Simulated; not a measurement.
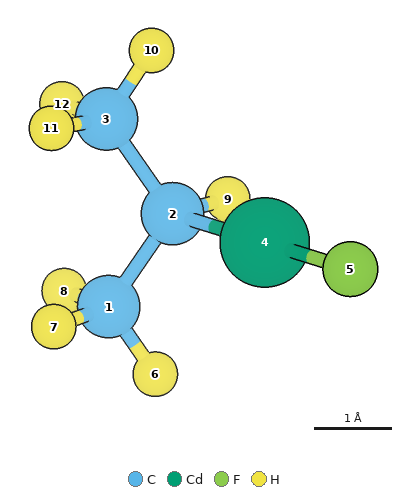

**Figure 1.** The structure as given in the input (ball-and-stick view, seen at a tilt; atoms are numbered from 1 in the order of the input). Sticks mark near contacts. Bond lengths as drawn: Cd–F 1.95 Å, C–C 1.52 Å, C–Cd 2.11 Å and C–H 1.09 to 1.10 Å.

# Molecular dynamics, with input and output: C₃H₇CdF (part 1 of 2)

The run: molecular dynamics of C₃H₇CdF, SMILES C[CH](C)[Cd][F]. Method and program: RKS PBE/def2-SVP.

The geometry comes from this level: PBE0-D4/def2-TZVP. Figures and captions count atoms from 1; the log counts them from 0 in places.

## The input
```yaml
crystal:
  periodic: [false, false, false]
  atoms:
    - {symbol: C, position_ang: [-1.194493, -0.539695, 0.515350]}
    - {symbol: C, position_ang: [0.073069, 0.277957, 0.315828]}
    - {symbol: C, position_ang: [1.280026, -0.610951, 0.054801]}
    - {symbol: Cd, position_ang: [-0.167151, 1.734102, -1.196429]}
    - {symbol: F, position_ang: [-0.389278, 3.084199, -2.590307]}
    - {symbol: H, position_ang: [-2.059212, 0.079332, 0.765231]}
    - {symbol: H, position_ang: [-1.449939, -1.122517, -0.373954]}
    - {symbol: H, position_ang: [-1.056384, -1.255979, 1.336093]}
    - {symbol: H, position_ang: [0.258260, 0.866746, 1.219702]}
    - {symbol: H, position_ang: [2.209826, -0.043651, -0.028913]}
    - {symbol: H, position_ang: [1.166061, -1.197626, -0.860959]}
    - {symbol: H, position_ang: [1.406316, -1.327116, 0.877555]}
basis:
  gaussian: {orbitals: def2-SVP}
hamiltonian: {xc: {name: PBE}}
md: {timestep: 0.5 fs, n_steps: 20, ensemble: nvt_nose_hoover, temperature: 1500, initial_velocities: maxwell_boltzmann, seed: 666}
```

Hardware: 4 threads of Arm Neoverse V2, 23 GiB of memory available, shared host.

Command:
```bash
dft run in.yaml --threads 4 --pin off --events-out ev --progress --plain --max-ram 11315MiB
```

## The program's output
```
Functional definition: PBE
  name "PBE"
  cite "Perdew, Burke & Ernzerhof, Phys. Rev. Lett. 77, 3865 (1996) doi:10.1103/PhysRevLett.77.3865"
  parent pbe
  parameter kappa = 0.804
  parameter beta = 0.06672455060314922
  exchange = pbe_x(kappa = kappa, mu = beta*pi^2/3)
  correlation = pbe_c(beta = beta)
1336 factors; their error is unknown
mean field evaluation 1: about -10477.1763 eV, gradient 8.5e1 eV
mean field evaluation 2: about -10387.0468 eV, gradient 2.1e2 eV
mean field evaluation 4: about -10493.4379 eV, gradient 2.8e1 eV
mean field evaluation 8: about -10494.9217 eV, gradient 9.2e-2 eV
mean field evaluation 16: about -10494.8681 eV, gradient 8.8e-5 eV
mean field -10494.86806762 eV, -385.6792878080 hartree, gradient 1.7e-5 eV, S^2 0.000000; 0 other end points of the search recorded, 0 dependent functions left out
the calculation of the forces begins
reference -10494.86811484 eV, -385.6792895431 hartree; 27, 27 occupied and 95, 95 virtual orbitals, 1336 factors
md step     0: t =     0.00 fs  T =  1500.0 K  F+E_penalty+E_count = -10494.86806762 eV  E_kin = 1.938900 eV  conserved = -10492.92916764 eV  (29 SCF iters)
these checks for a lower state are left out or cut short: starts, cluster_reference, orbital_swaps, neighbouring_geometries, increment
1336 factors; their error is unknown
mean field -10494.74929217 eV, -385.6749228907 hartree, gradient 1.2e-5 eV, S^2 0.000000; 0 other end points of the search recorded, 0 dependent functions left out
[... from here on the field's lines of each further geometry are left out, up to the last ...]
md step     1: t =     0.50 fs  T =  1408.4 K  F+E_penalty+E_count = -10494.74929217 eV  E_kin = 1.820517 eV  conserved = -10492.92877594 eV  (32 SCF iters)
md step     2: t =     1.00 fs  T =  1202.1 K  F+E_penalty+E_count = -10494.47705998 eV  E_kin = 1.553861 eV  conserved = -10492.92320565 eV  (33 SCF iters)
md step     3: t =     1.50 fs  T =   953.5 K  F+E_penalty+E_count = -10494.14646080 eV  E_kin = 1.232491 eV  conserved = -10492.91399616 eV  (33 SCF iters)
md step     4: t =     2.00 fs  T =   768.8 K  F+E_penalty+E_count = -10493.90093118 eV  E_kin = 0.993704 eV  conserved = -10492.90728815 eV  (33 SCF iters)
md step     5: t =     2.50 fs  T =   721.8 K  F+E_penalty+E_count = -10493.84148127 eV  E_kin = 0.933003 eV  conserved = -10492.90859251 eV  (33 SCF iters)
md step     6: t =     3.00 fs  T =   799.9 K  F+E_penalty+E_count = -10493.94975457 eV  E_kin = 1.034012 eV  conserved = -10492.91593753 eV  (33 SCF iters)
md step     7: t =     3.50 fs  T =   922.5 K  F+E_penalty+E_count = -10494.11470824 eV  E_kin = 1.192398 eV  conserved = -10492.92262128 eV  (33 SCF iters)
md step     8: t =     4.00 fs  T =  1008.0 K  F+E_penalty+E_count = -10494.22736101 eV  E_kin = 1.302945 eV  conserved = -10492.92488211 eV  (33 SCF iters)
md step     9: t =     4.50 fs  T =  1019.1 K  F+E_penalty+E_count = -10494.24008848 eV  E_kin = 1.317228 eV  conserved = -10492.92351063 eV  (33 SCF iters)
md step    10: t =     5.00 fs  T =   960.4 K  F+E_penalty+E_count = -10494.16133476 eV  E_kin = 1.241368 eV  conserved = -10492.92081726 eV  (32 SCF iters)
md step    11: t =     5.50 fs  T =   856.2 K  F+E_penalty+E_count = -10494.02403731 eV  E_kin = 1.106692 eV  conserved = -10492.91840103 eV  (32 SCF iters)
md step    12: t =     6.00 fs  T =   731.7 K  F+E_penalty+E_count = -10493.86129528 eV  E_kin = 0.945788 eV  conserved = -10492.91676482 eV  (33 SCF iters)
md step    13: t =     6.50 fs  T =   605.9 K  F+E_penalty+E_count = -10493.69742023 eV  E_kin = 0.783171 eV  conserved = -10492.91569872 eV  (33 SCF iters)
md step    14: t =     7.00 fs  T =   492.7 K  F+E_penalty+E_count = -10493.54989512 eV  E_kin = 0.636809 eV  conserved = -10492.91471407 eV  (33 SCF iters)
md step    15: t =     7.50 fs  T =   405.5 K  F+E_penalty+E_count = -10493.43575432 eV  E_kin = 0.524104 eV  conserved = -10492.91344361 eV  (33 SCF iters)
md step    16: t =     8.00 fs  T =   360.6 K  F+E_penalty+E_count = -10493.37619445 eV  E_kin = 0.466157 eV  conserved = -10492.91198931 eV  (33 SCF iters)
md step    17: t =     8.50 fs  T =   375.5 K  F+E_penalty+E_count = -10493.39431087 eV  E_kin = 0.485428 eV  conserved = -10492.91100619 eV  (31 SCF iters)
md step    18: t =     9.00 fs  T =   461.2 K  F+E_penalty+E_count = -10493.50507493 eV  E_kin = 0.596123 eV  conserved = -10492.91129069 eV  (33 SCF iters)
md step    19: t =     9.50 fs  T =   613.6 K  F+E_penalty+E_count = -10493.70367578 eV  E_kin = 0.793174 eV  conserved = -10492.91314115 eV  (33 SCF iters)
the calculation of the forces begins
reference -10493.96133145 eV, -385.6459658682 hartree; 27, 27 occupied and 95, 95 virtual orbitals, 1336 factors
1336 factors; their error is unknown
mean field evaluation 192: about -10494.0123 eV, gradient 4.4e-2 eV
mean field -10493.96128369 eV, -385.6459641133 hartree, gradient 1.8e-5 eV, S^2 0.000000; 1 other end points of the search recorded, 0 dependent functions left out
the calculation of the forces begins
reference -10493.96133145 eV, -385.6459658682 hartree; 27, 27 occupied and 95, 95 virtual orbitals, 1336 factors
md step    20: t =    10.00 fs  T =   810.9 K  F+E_penalty+E_count = -10493.96128369 eV  E_kin = 1.048188 eV  conserved = -10492.91616119 eV  (31 SCF iters)
```

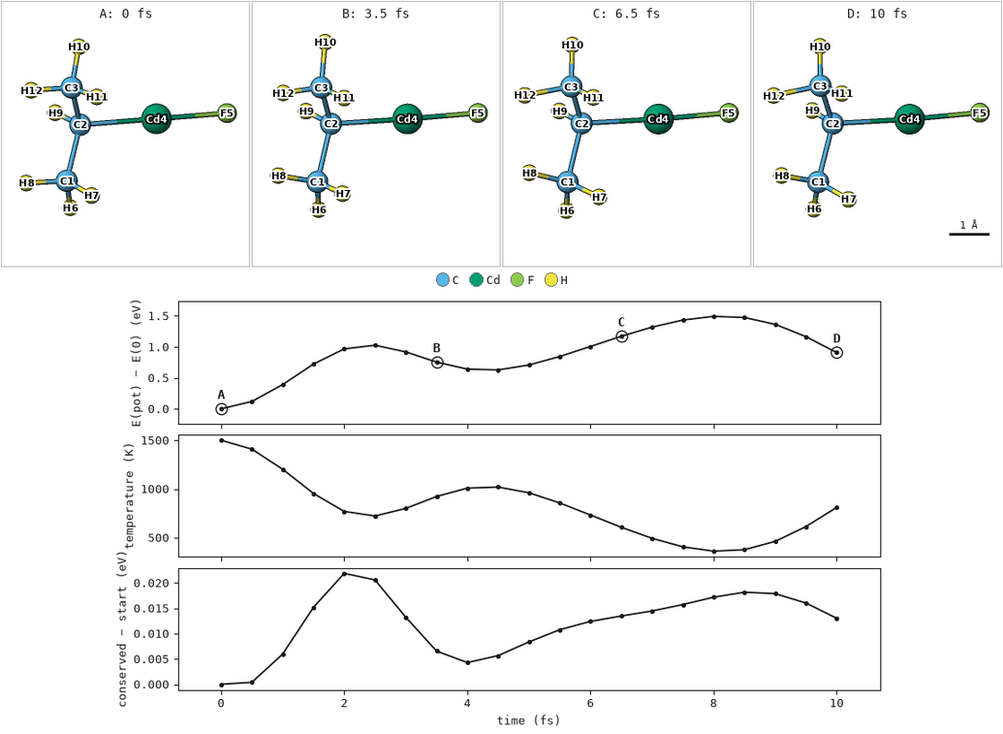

**Figure 2.** Frames of the molecular dynamics (ball-and-stick, seen at a tilt) above the curves, on which the letters mark them. The trajectory kept here has 21 frames over 10 fs. The temperature starts at 1500 K, ranges from 361 to 1500 K and averages 607 K over the second half. The potential energy ends 0.907 eV above its first value. The conserved quantity stays within 0.022 eV. After an unweighted best fit of the last frame on the first, the root-mean-square displacement is 0.17 Å, and H8 has moved furthest (0.28 Å).

```
Total energy: -10493.96133145 eV, -385.6459658682 hartree
Atom 0 at    -1.229042    -0.517764     0.558499 Å, force     1.088421    -1.922784    -2.896262 eV/Å
Atom 1 at     0.132805     0.178426     0.264005 Å, force    -2.110922     1.623999    -0.831264 eV/Å
Atom 2 at     1.338046    -0.651114     0.133318 Å, force    -1.711941    -4.082477     2.080036 eV/Å
Atom 3 at    -0.179362     1.745195    -1.208668 Å, force     0.323770    -0.449630    -0.042901 eV/Å
Atom 4 at    -0.380906     3.118555    -2.588714 Å, force    -0.080825     0.104741    -0.007765 eV/Å
Atom 5 at    -2.079507     0.043257     1.001097 Å, force     0.389051     0.118946    -0.142386 eV/Å
Atom 6 at    -1.564216    -1.088262    -0.468881 Å, force     0.275577     1.130319     2.266663 eV/Å
Atom 7 at    -0.839582    -1.327815     1.204443 Å, force    -0.814251    -0.400342     0.522046 eV/Å
Atom 8 at     0.324824     0.833100     1.071020 Å, force     0.217032     1.262283     1.687854 eV/Å
Atom 9 at     2.256229    -0.152548     0.236392 Å, force     1.800162     1.087083    -0.116075 eV/Å
Atom 10 at     1.288802    -1.335586    -0.723567 Å, force     0.383742    -0.144496    -0.415560 eV/Å
Atom 11 at     1.300948    -1.454364     1.116936 Å, force     0.240186     1.672359    -2.104387 eV/Å
Dipole moment:     0.068161    -0.447144     0.515115 e Å
```

## Trajectory as extended XYZ (Å, eV, eV/Å), 21 frames, from step=0 to step=20
```
12
Properties=species:S:1:pos:R:3:forces:R:3 step=0 time_fs=0.0 energy=-10494.86807 temperature=1500.0
C    -1.1945   -0.5397    0.5153    0.1794   0.2116  -0.0555
C     0.0731    0.2780    0.3158   -0.0504  -0.1718  -0.2441
C     1.2800   -0.6110    0.0548   -0.1754   0.2220   0.0104
Cd   -0.1672    1.7341   -1.1964   -0.0100   0.0999  -0.0690
F    -0.3893    3.0842   -2.5903   -0.0089   0.0478  -0.0566
H    -2.0592    0.0793    0.7652   -0.4590   0.2972   0.1303
H    -1.4499   -1.1225   -0.3740   -0.1496  -0.3079  -0.4408
H    -1.0564   -1.2560    1.3361    0.0495  -0.3529   0.4017
H     0.2583    0.8667    1.2197    0.0911   0.3489   0.4360
H     2.2098   -0.0437   -0.0289    0.4909   0.2700  -0.0465
H     1.1661   -1.1976   -0.8610   -0.0363  -0.3110  -0.4620
H     1.4063   -1.3271    0.8776    0.0786  -0.3537   0.3962
12
Properties=species:S:1:pos:R:3:forces:R:3 step=1 time_fs=0.5 energy=-10494.74929 temperature=1408.4
C    -1.2000   -0.5392    0.5155    0.8564   1.0386   1.1060
C     0.0797    0.2670    0.3111   -0.3315   0.6105   0.2719
C     1.2799   -0.6132    0.0616    0.4504   1.3695  -1.1380
Cd   -0.1678    1.7347   -1.1970    0.0235   0.0419  -0.0430
F    -0.3888    3.0858   -2.5901   -0.0172   0.0638  -0.0610
H    -2.0639    0.0757    0.7739   -0.4189   0.3178   0.1874
H    -1.4383   -1.0938   -0.3443   -0.5795  -1.2065  -1.7978
H    -1.0251   -1.2562    1.3232   -0.0777  -0.4430   0.5337
H     0.2638    0.8744    1.2253   -0.0002   0.0266  -0.0332
H     2.2338   -0.0356   -0.0105   -0.2175  -0.1586  -0.0621
H     1.1628   -1.2067   -0.8469    0.0443  -0.2941  -0.5802
H     1.3918   -1.3040    0.8529    0.2678  -1.3665   1.6162
12
Properties=species:S:1:pos:R:3:forces:R:3 step=2 time_fs=1.0 energy=-10494.47706 temperature=1202.1
C    -1.2053   -0.5385    0.5159    1.5190   1.8982   2.4851
C     0.0863    0.2562    0.3064   -0.6325   1.3740   0.7274
C     1.2800   -0.6151    0.0682    0.9830   2.5069  -2.4114
Cd   -0.1684    1.7353   -1.1977    0.0567  -0.0148  -0.0190
F    -0.3883    3.0874   -2.5900   -0.0253   0.0791  -0.0648
H    -2.0697    0.0728    0.7831   -0.3425   0.3088   0.2286
H    -1.4280   -1.0679   -0.3189   -1.0248  -2.1642  -3.2861
H    -0.9941   -1.2575    1.3116   -0.2164  -0.4793   0.5956
H     0.2693    0.8822    1.2308   -0.0771  -0.2685  -0.4448
H     2.2574   -0.0279    0.0077   -0.8159  -0.5192  -0.0900
H     1.1596   -1.2165   -0.8343    0.1262  -0.2552  -0.6521
H     1.3779   -1.2842    0.8321    0.4498  -2.4659   2.9315
12
Properties=species:S:1:pos:R:3:forces:R:3 step=3 time_fs=1.5 energy=-10494.14646 temperature=953.5
C    -1.2103   -0.5375    0.5168    2.0856   2.5774   3.7468
C     0.0928    0.2457    0.3019   -0.9502   2.0935   1.1036
C     1.2802   -0.6165    0.0743    1.4434   3.3936  -3.5396
Cd   -0.1691    1.7359   -1.1983    0.0888  -0.0691   0.0024
F    -0.3878    3.0889   -2.5898   -0.0332   0.0933  -0.0682
H    -2.0762    0.0706    0.7928   -0.2378   0.2754   0.2522
H    -1.4201   -1.0473   -0.3013   -1.3958  -2.9699  -4.5740
H    -0.9635   -1.2599    1.3014   -0.3704  -0.4628   0.5901
H     0.2747    0.8893    1.2352   -0.1360  -0.5183  -0.7778
H     2.2789   -0.0214    0.0258   -1.2861  -0.8006  -0.1265
H     1.1567   -1.2269   -0.8232    0.2078  -0.1955  -0.6750
H     1.3651   -1.2702    0.8183    0.5840  -3.4170   4.0659
12
Properties=species:S:1:pos:R:3:forces:R:3 step=4 time_fs=2.0 energy=-10493.90093 temperature=768.8
C    -1.2149   -0.5359    0.5185    2.4633   2.8244   4.4469
C     0.0990    0.2356    0.2975   -1.2790   2.7528   1.3970
C     1.2807   -0.6173    0.0797    1.8666   3.7383  -4.1769
Cd   -0.1697    1.7365   -1.1989    0.1193  -0.1200   0.0208
F    -0.3874    3.0906   -2.5897   -0.0407   0.1064  -0.0712
H    -2.0834    0.0691    0.8031   -0.1155   0.2252   0.2592
H    -1.4156   -1.0337   -0.2948   -1.5921  -3.3680  -5.2330
H    -0.9339   -1.2634    1.2927   -0.5391  -0.4028   0.5308
H     0.2797    0.8952    1.2378   -0.1768  -0.7146  -1.0261
H     2.2974   -0.0169    0.0435   -1.6307  -1.0033  -0.1689
H     1.1544   -1.2378   -0.8138    0.2879  -0.1187  -0.6514
H     1.3537   -1.2644    0.8142    0.6368  -3.9197   4.6727
12
Properties=species:S:1:pos:R:3:forces:R:3 step=5 time_fs=2.5 energy=-10493.84148 temperature=721.8
C    -1.2190   -0.5338    0.5211    2.6075   2.5023   4.2887
C     0.1050    0.2261    0.2935   -1.6115   3.3393   1.6129
C     1.2815   -0.6173    0.0842    2.2623   3.3637  -4.1003
Cd   -0.1704    1.7371   -1.1995    0.1477  -0.1666   0.0358
F    -0.3869    3.0922   -2.5896   -0.0477   0.1182  -0.0739
H    -2.0908    0.0682    0.8140    0.0140   0.1657   0.2517
H    -1.4149   -1.0282   -0.3007   -1.5641  -3.2126  -4.9887
H    -0.9055   -1.2679    1.2852   -0.7179  -0.3123   0.4365
H     0.2843    0.8994    1.2379   -0.2008  -0.8550  -1.1917
H     2.3119   -0.0148    0.0608   -1.8605  -1.1336  -0.2148
H     1.1527   -1.2489   -0.8059    0.3651  -0.0296  -0.5871
H     1.3438   -1.2680    0.8214    0.6059  -3.7796   4.5309
```

The run behind this (12 atoms in its input) needed 30 s on 4 threads of Arm Neoverse V2. The machine was shared with other jobs. The program was a development build.
